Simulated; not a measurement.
# WB2 (B2W-type): bands and what follows from them

Aim: the bands of WB2 (B2W-type) near the Fermi level, with what follows from them: the Fermi surface and transport coefficients.

Program: an electronic-structure code. Level of theory: DFT PBEsol, scalar-relativistic, plane waves, PAW. These are calculated values, not measurements.

2 further runs of the same task are left out: 1 that didn't finish, 1 set aside as unsound or not needed.

### 1 The structure to begin with

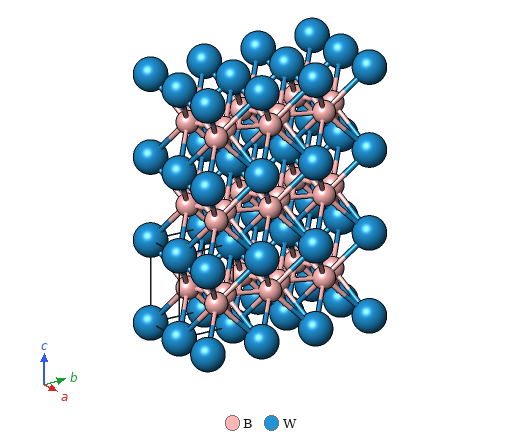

Start, viewed slightly off an axis; boron pink, tungsten blue. 2×3×3 cells are drawn. Atoms on the faces are drawn again on the opposite ones.

As a file:

```xyz
3
Lattice="3.0200 0.0000 0.0000 -1.5100 2.6154 0.0000 0.0000 0.0000 3.0500" Properties=species:S:1:pos:R:3 pbc="T T T"
B     0.0000    1.7436    1.5250
B     1.5100    0.8718    1.5250
W     0.0000    0.0000    0.0000
```

The cell is the deposited one, not relaxed. An earlier run on this cell at PBEsol gave 29.67 GPa at 8.030 Å³/atom (14×14×12 mesh), metallic. The cell is compressed at this level.

### 2 Bands on a fine mesh, Fermi surface

File input.yaml:

```yaml
crystal:
  lattice:
    - [3.0199996719, 0.0, 0.0]
    - [-1.509999836, 2.6153964353, 0.0]
    - [0.0, 0.0, 3.049998234]
  atoms:
    - { symbol: B, position: [0.3333333333, 0.6666666667, 0.5] }
    - { symbol: B, position: [0.6666666667, 0.3333333333, 0.5] }
    - { symbol: W, position: [0.0, 0.0, 0.0] }
basis:
  ecutwfc: 420
  ecutrho_ratio: 4
kpoints:
  mp_grid: { grid: [14, 14, 12] }
hamiltonian:
  xc: pbesol
scf:
  occupations: { method: gaussian, width: 0.05 }
output:
  forces: true
  stress: true
  eigenvalues: true
  eigenstates:
    nscf_kmesh: { grid: [22, 22, 20] }
    de_dk: true
    e_range: [-2.5, 2.5]
  write_density: true
  write_potential: true
  elf: true
  volumetric_format: npy
```

Launch:

```
$ dft run input.yaml --threads 4 --pin off --max-ram 9216MiB --backend cpu --events-out ev --progress --plain --runs-dir out
```

Output, cut to the lines that bear on the results:

```text
Warning: RAYON_NUM_THREADS=4 ignored (pool sized by the plan → 4); use --threads N
[...]
Pseudopotentials: kind: paw
Pseudopotential: B, paw, valence charge 3, recommended cutoff 420 eV (normal), B.paw
Pseudopotential: W, paw, valence charge 14, recommended cutoff 420 eV (normal), W.paw
Functional definition: PBEsol
[...]
Crystal: 3 atoms, lattice volume = 24.090 Å³
Basis set: ecut = 420 eV, 467 PW (Γ), exchange–correlation on 48×48×48 points (8 copies of the dense FFT grid, shifted against one another)
Bands: 14, of which v1, the nominal top of the filled ones, is band 10 counted from 1 (9 counted from 0)
Symmetry: 24 space group operations
Space group: P6/mmm (ITA 191), of the structure as read, at distance tolerance 2.9e-5 Å
k-points: 168 of 2352
[...]
SCF iter   1: F=—  HF=-10562.076336 eV  |F-HF|=—  |Δ(HF+E_count)|=         —  Δρ=3.65e-3  dr2=3.25e-3  ethr=1.77e-3  ⟨swp⟩=5.8  Hψ=13370  notcnv=0
[...]
SCF iter   7: F=-10562.075829 eV  HF=-10562.075829 eV  |F-HF|=7.28e-12  |Δ(HF+E_count)|=  3.09e-10  Δρ=3.77e-7  dr2=7.29e-12  ethr=1.00e-12  ⟨swp⟩=5.6  Hψ=12754  notcnv=0
[...]
NSCF: frozen V_eff on 572 k-points
SCF converged after 7 iterations
Free energy (F): -10562.075829 eV
[...]
E sigma→0 (E₀):  -10562.074957 eV
Entropy (-TS):   -0.001743 eV (-0.581 meV/atom)
Fermi energy:    22.789398 eV
[...]
--- Forces (eV/Å), atoms counted from 1 ---
  atom   1  B     -0.00000000     0.00000000    -0.00000000
  atom   2  B      0.00000000    -0.00000000     0.00000000
  atom   3  W     -0.00000000     0.00000000     0.00000000
[...]
--- Stress (GPa, compression-positive) ---
       24.468833      -0.000000      -0.000000
       -0.000000      24.468833      -0.000000
        0.000000      -0.000000      40.067496
  P = ⅓ Tr σ = 29.6684 GPa (296.684 kbar)
--- Band table (eV; the first three rows and the last of 168) ---
  k-point 0: bands = ["-52.2755", "-16.6584", "-16.3871", "-16.3871", "6.0180", "16.4850", "16.4850", "16.5498", "19.0533", "23.1521", "23.1521", "26.1494", "26.1494", "26.2556"]
[...]
--- Fermi surface from the table of eigenstates, both spin states counted (twice the sheets' area in a run without spin) ---
  How far the three rows differ hints at the mesh's error and does not bound it.
  reading                E - E_F (eV)   area (Å⁻²)  resistivity times mean free path along x, y, z (Ω·m²), under one mean free path over the surface
  by tetrahedra                0.0200       64.385  5.4785e-16  5.4785e-16  3.7489e-16
  by the states' slopes  not read: the table lacks a row of a band that the level cuts (widen output.eigenstates.e_range, raise output.eigenstates.top_band)
  on every second point        0.0553       58.543  5.9622e-16  5.9622e-16  4.1834e-16
```

Run time: 5.5 s. Hardware: 4 threads of AMD EPYC (Zen 3), shared host; peak memory 0.44 GiB.

In short: volume 8.030 Å³/atom, pressure 29.67 GPa, metallic.

Bands that cross the Fermi level on the 22×22×20 mesh (edges cut at 2.5 eV from it):

| spin | band | lowest (eV) | highest (eV) |
| --- | --- | --- | --- |
| both | 10 | -2.50 | 2.10 |
| both | 11 | -2.45 | 2.50 |
| both | 12 | -2.40 | 2.50 |
| both | 13 | -0.51 | 2.49 |

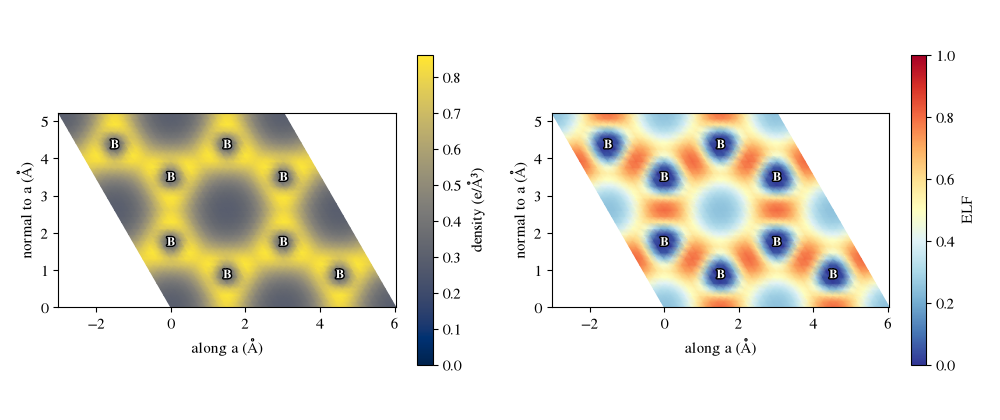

Density (left) and ELF (right) in a lattice plane of the grid's cell (edges 3.02 and 3.02 Å, at 0.500 of the third edge), which holds B. Only atoms in the plane are labelled. Both are smooth fields of the valence electrons: close to the nuclei they are not physical.

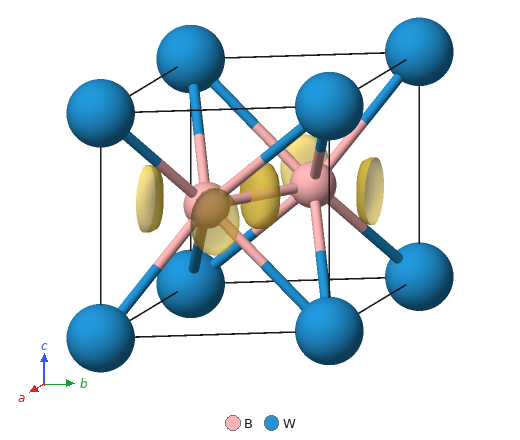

Surface of ELF = 0.74, drawn in one cell.

Maxima of ELF outside the ion cores: 0.80 on the B–B line, 0.9 Å from B.

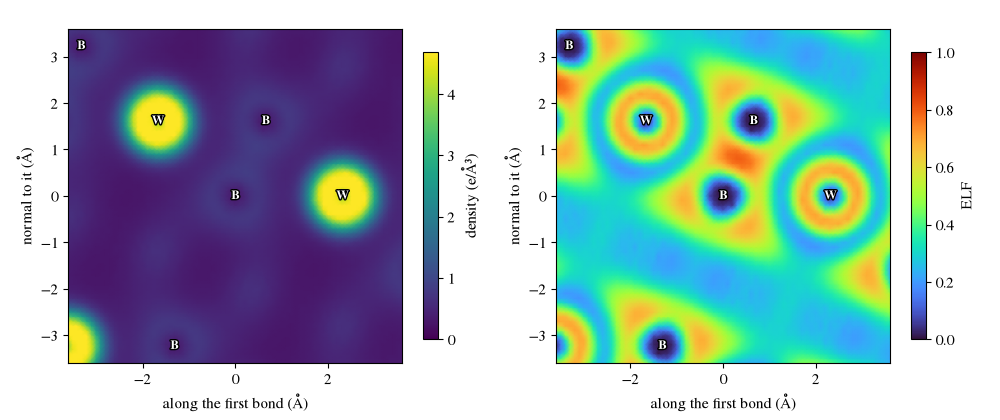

Density and ELF in the plane through atom 1 (B) and two of its nearest W neighbours; the density scale stops at 4.68 e/Å³.

### 3 States of the whole zone by energy, transport at constant relaxation time

Changes to input.yaml since step 2:

```diff
@@ -22,9 +22,2 @@
   eigenvalues: true
-  eigenstates:
-    nscf_kmesh: { grid: [22, 22, 20] }
-    de_dk: true
-    e_range: [-2.5, 2.5]
-  write_density: true
-  write_potential: true
-  elf: true
-  volumetric_format: npy
+  states_by_energy: { minimum_broadening: 0.05 }
```

Launch:

```
$ dft run input.yaml --threads 4 --pin off --max-ram 9216MiB --backend cpu --events-out ev --progress --plain --runs-dir out
```

Output:

```text
Warning: RAYON_NUM_THREADS=4 ignored (pool sized by the plan → 4); use --threads N
Engine: dft, x86_64-unknown-linux-gnu
[... 4 set-up lines as earlier in the session ...]
  exchange = pbesol_x
  correlation = pbesol_c
Crystal: 3 atoms, lattice volume = 24.090 Å³
Basis set: ecut = 420 eV, 467 PW (Γ), exchange–correlation on 48×48×48 points (8 copies of the dense FFT grid, shifted against one another)
Bands: 14, of which v1, the nominal top of the filled ones, is band 10 counted from 1 (9 counted from 0)
[... 2 set-up lines as earlier in the session ...]
k-points: 168 of 2352
Non-local potential: B, projectors of the file, l = 0: 2, l = 1: 2, l = 2: 1
Non-local potential: W, projectors of the file, l = 0: 3, l = 1: 2, l = 2: 2, l = 3: 1
PAW form: soft (Blöchl's): semilocal exchange-correlation on the pseudo side does not see the compensation charge
PAW frozen core: B, regenerated for the run's functional, and the local potential with it (the file was generated under x = pbe(κ = 0.804, μ = 0.2195149727645171), c = pbe(β = 0.06672455060314922))
PAW frozen core: W, regenerated for the run's functional, and the local potential with it (the file was generated under x = pbe(κ = 0.804, μ = 0.2195149727645171), c = pbe(β = 0.06672455060314922))
PAW one-centre angular grid: B, 110 points (default); XC on 64 Gauss nodes
PAW one-centre angular grid: W, 590 points (default); XC on 64 Gauss nodes
Initial density: superposition of atomic densities (neutral atoms: chi_scale 0, normalization atom), corrected by the library's trained network
Initial wavefunctions: pseudopotential atomic-orbital guess
Functional: x = pbesol(κ = 0.804, μ = 0.12345679012345678), c = pbesol(β = 0.046)
SCF iter   1: F=—  HF=-10562.076336 eV  |F-HF|=—  |Δ(HF+E_count)|=         —  Δρ=3.65e-3  dr2=3.25e-3  ethr=1.77e-3  ⟨swp⟩=5.8  Hψ=13370  notcnv=0
preconditioner: auto → none  [metal: Δε(μ)=0.019 eV  Ē_g=10.428 eV  σ=0.050 eV  W_gap=0.20  n_scr=8 (ndim 8)  ℏωp=26.2 eV  f_vac=0.000  D(μ)=1.41/eV (n_scr^D=20)  sad-step TF]
SCF iter   2: F=—  HF=-10562.076224 eV  |F-HF|=—  |Δ(HF+E_count)|=   1.12e-4  Δρ=2.44e-3  dr2=1.80e-3  ethr=1.62e-5  ⟨swp⟩=1.2  Hψ=3834  notcnv=0
SCF iter   3: F=—  HF=-10562.075827 eV  |F-HF|=—  |Δ(HF+E_count)|=   3.97e-4  Δρ=3.69e-4  dr2=9.08e-6  ethr=8.98e-6  ⟨swp⟩=2.0  Hψ=3257  notcnv=0
SCF iter   4: F=—  HF=-10562.075829 eV  |F-HF|=—  |Δ(HF+E_count)|=   1.36e-6  Δρ=6.95e-5  dr2=5.12e-7  ethr=4.54e-8  ⟨swp⟩=2.0  Hψ=4004  notcnv=0
iter 5 did not close the SCF: its close was put off for the readings that it lacked (scf_convergence_deferred on its scf_iter line)
SCF iter   5: F=-10562.075829 eV  HF=-10562.075829 eV  |F-HF|=3.35e-9  |Δ(HF+E_count)|=   1.33e-7  Δρ=1.21e-5  dr2=1.55e-8  ethr=2.56e-9  ⟨swp⟩=2.4  Hψ=3243  notcnv=0
SCF iter   6: F=-10562.075829 eV  HF=-10562.075829 eV  |F-HF|=6.77e-10  |Δ(HF+E_count)|=   2.95e-9  Δρ=2.56e-6  dr2=1.12e-9  ethr=7.74e-11  ⟨swp⟩=2.7  Hψ=8576  notcnv=0
SCF 1 converged in 6 iterations: F = -10562.075829 eV  dr2 = 1.12e-9
NSCF: frozen V_eff on 8 k-points
SCF converged after 6 iterations
Free energy (F): -10562.075829 eV
Harris-Foulkes:  -10562.075829 eV  (|F-HF|=6.77e-10)
Internal energy: -10562.074086 eV  (E = F + TS)
E sigma→0 (E₀):  -10562.074957 eV
Entropy (-TS):   -0.001743 eV (-0.581 meV/atom)
Fermi energy:    22.789394 eV
--- Per-component energies (eV) ---
  E_band       = -17.836430
  E_kinetic    = 566.203571
  E_local      = -631.218315  (includes V_loc(G=0)·N_el)
  E_nonlocal   = 25.738763
  E_hartree    = 239.170328
  E_xc         = -335.318572
  E_vxc        = -322.782842  (∫ρ·V_xc dr)
  E_paw        = -8588.192184  (= ΣΔE_a)
  E_vpaw       = -134.118014  (= ΣTr[D̂ρ^β])
  E_aug_tail   = -0.000070  (compensation charges beyond the density's cutoff)
  E_ewald      = -1838.708821
  E_core_change = 0.251214  (= ΣΔE_core)
  E_smearing   = -0.001743  (= −TS)
  E_closure    = 0.000000  (closes the sum)
  Σ components = -10562.075829   (vs F -10562.075829, Δ=0.00e0)
--- Forces (eV/Å), atoms counted from 1 ---
  atom   1  B     -0.00000000     0.00000000    -0.00000000
  atom   2  B      0.00000000    -0.00000000     0.00000000
  atom   3  W     -0.00000000     0.00000000     0.00000000
  max |Σ_I F_I| component: 7.40e-17 eV/Å
--- Stress (GPa, compression-positive) ---
       24.468714      -0.000000      -0.000000
       -0.000000      24.468714      -0.000000
       -0.000000      -0.000000      40.067250
  P = ⅓ Tr σ = 29.6682 GPa (296.682 kbar)
--- Band table (eV; the first three rows and the last of 168) ---
  k-point 0: bands = ["-52.2755", "-16.6584", "-16.3871", "-16.3871", "6.0180", "16.4850", "16.4850", "16.5498", "19.0533", "23.1521", "23.1521", "26.1494", "26.1494", "26.2556"]
  k-point 1: bands = ["-52.2744", "-16.6887", "-16.3844", "-16.3844", "6.1639", "16.2053", "16.5844", "16.5844", "19.3175", "22.4954", "22.4954", "25.7978", "25.7978", "26.4753"]
  k-point 2: bands = ["-52.2712", "-16.7707", "-16.3771", "-16.3771", "6.5874", "15.3601", "16.8813", "16.8813", "19.9880", "21.3926", "21.3926", "24.8838", "24.8838", "26.3943"]
  k-point 167: bands = ["-52.2168", "-16.9519", "-16.7977", "-16.7082", "10.5770", "11.2540", "15.3452", "16.3442", "16.7290", "24.6024", "26.3829", "27.0938", "27.3939", "28.1458"]
```

Run time: 90 s. Hardware: 4 threads of AMD EPYC (Zen 3), shared host; peak memory 0.95 GiB.

In short: volume 8.030 Å³/atom, pressure 29.67 GPa, metallic.

A script then sums the file of states by energy over Fermi windows, for rigid-band transport at a constant relaxation time τ. Negative carriers are holes, and the chemical potential counts from the run's Fermi level:

| T (K) | electrons added (10¹⁹ cm⁻³) | chemical potential (eV) | σ/τ xx (10²⁰/Ω m s) | Seebeck xx (μV/K) | Seebeck zz (μV/K) | Lorenz xx (10⁻⁸ V²/K²) |
| --- | --- | --- | --- | --- | --- | --- |
| 600 | 0 | 0.008 | 17.7 | -6 | -5 | 2.46 |
| 600 | 1 | 0.008 | 17.7 | -6 | -5 | 2.46 |
| 600 | -1 | 0.008 | 17.7 | -6 | -5 | 2.46 |
| 600 | 10 | 0.010 | 17.7 | -6 | -4 | 2.45 |
| 600 | -10 | 0.006 | 17.7 | -6 | -5 | 2.46 |
| 600 | 100 | 0.029 | 17.9 | -6 | -4 | 2.45 |
| 600 | -100 | -0.014 | 17.6 | -5 | -5 | 2.46 |
| 900 | 0 | 0.008 | 17.8 | -8 | -7 | 2.46 |
| 900 | 1 | 0.008 | 17.8 | -8 | -7 | 2.46 |
| 900 | -1 | 0.007 | 17.8 | -8 | -7 | 2.46 |
| 900 | 10 | 0.010 | 17.8 | -8 | -7 | 2.46 |
| 900 | -10 | 0.005 | 17.8 | -8 | -7 | 2.46 |
| 900 | 100 | 0.029 | 17.9 | -8 | -6 | 2.46 |
| 900 | -100 | -0.014 | 17.6 | -8 | -7 | 2.47 |

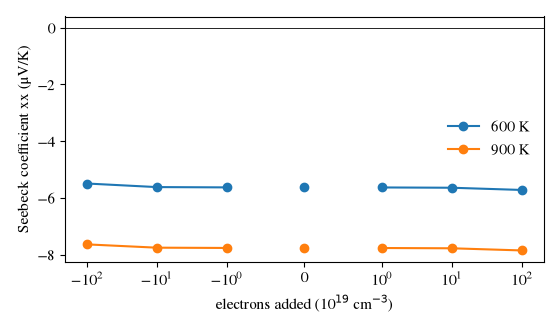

Seebeck coefficient against doping.

### 4 What came out

| quantity | value |
| --- | --- |
| Fermi-surface area, spins summed | 64.38 Å⁻² |
| resistivity × mean free path, xx and zz | 0.55, 0.37 × 10⁻¹⁵ Ω m² |
| largest S²σ/τ along x | at 900 K with 100 × 10¹⁹ cm⁻³ electrons, S = -8 μV/K |

What this shows: On the fine mesh the Fermi surface has sheets from 4 bands. Among the cases computed, S²σ/τ along x is largest at 900 K for electron doping of 100 × 10¹⁹ cm⁻³. That is the edge of the range tried, not a located peak. Spin–orbit coupling is left out, though the cell holds W; in elements this heavy it can shift levels and gaps by tenths of an eV.
